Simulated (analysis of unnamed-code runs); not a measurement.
# Configuration coordinates: La_Li in Li₂ZnCl₄

La on a Li site (La_Li) in Li₂ZnCl₄ (Fd3̄m), in a supercell of 56 atoms, PBEsol. The upper curve is the defect before it captures an electron that waits at the conduction-band edge, the lower one after the capture. Points are runs on the straight line between the two relaxed structures, lines harmonic fits. The two panels have one scale, with a break between them.

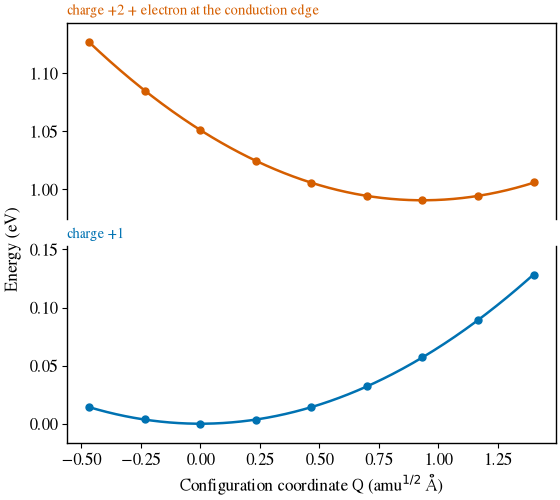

The two minima lie 0.93 amu¹ᐟ² Å apart, and the upper one is 0.99 eV higher. That 0.99 eV is the energy set free when the electron is captured; PBEsol makes gaps too small as a rule, so the true one is probably larger. The curves stay far apart near the minima, so no thermal barrier can be read off; the rate hangs on how far the vibrational states of the two overlap. The curvatures amount to vibrations of 23 meV below and 24 meV above; with the relaxation energies of 0.06 and 0.06 eV this gives Huang–Rhys factors of 2.4 and 2.5. Whether Li₂ZnCl₄ takes this structure at room conditions isn't tested here. One effective coordinate stands for all vibrations here.

Unless a measurement is named, the values are calculated.

Measured cost of this study's runs, whether or not they are used above, all on 4 threads of Intel Xeon Platinum 8488C (Sapphire Rapids), shared host:

| run | level | formula | atoms | charge | k-mesh | cutoff | runs | wall time |
| --- | --- | --- | --- | --- | --- | --- | --- | --- |
| relaxation of atoms | PBEsol, spin-polarised | Li15LaZn8Cl32 | 56 | +1 | 1×1×1 | 420 eV | 1 | 53 s |
| relaxation of atoms | PBEsol | Li15LaZn8Cl32 | 56 | +2 | 1×1×1 | 420 eV | 1 | 21 s |
| write-host-input (post-processing) | PBEsol | Li2ZnCl4 | 14 | 0 | – | – | 2 | 0.55 to 0.9 s each |
| relaxation of atoms | PBEsol | Li2ZnCl4 | 56 | 0 | 1×1×1 | 420 eV | 1 | 8 s |
| SCF and fields at the nuclei, from a saved state | PBEsol, spin-polarised | Li15LaZn8Cl32 | 56 | +1 | 1×1×1 | 420 eV | 1 | 13 s |
| SCF, from a saved state | PBEsol | Li15LaZn8Cl32 | 56 | 0 | 1×1×1 | 420 eV | 2 | 5.9 to 6.3 s each |
| SCF, from a saved state | PBEsol | Li15LaZn8Cl32 | 56 | +2 | 1×1×1 | 420 eV | 10 | 2.9 to 5.8 s each |
| SCF | PBEsol | Li2ZnCl4 | 56 | 0 | 1×1×1 | 420 eV | 1 | 7.2 s |
| SCF and bands | PBEsol | Li2ZnCl4 | 14 | 0 | 5×5×5 | 420 eV | 1 | 8.8 s |
| place-levels (post-processing) | PBEsol | Li15LaZn8Cl32 | 56 | 0 | – | – | 1 | 0.25 s |
| SCF, from a saved state | PBEsol, spin-polarised | Li15LaZn8Cl32 | 56 | +1 | 1×1×1 | 420 eV | 9 | 5 to 13 s each |

Each time is that of one step. Some steps read the files of earlier runs, which need not all be listed here.
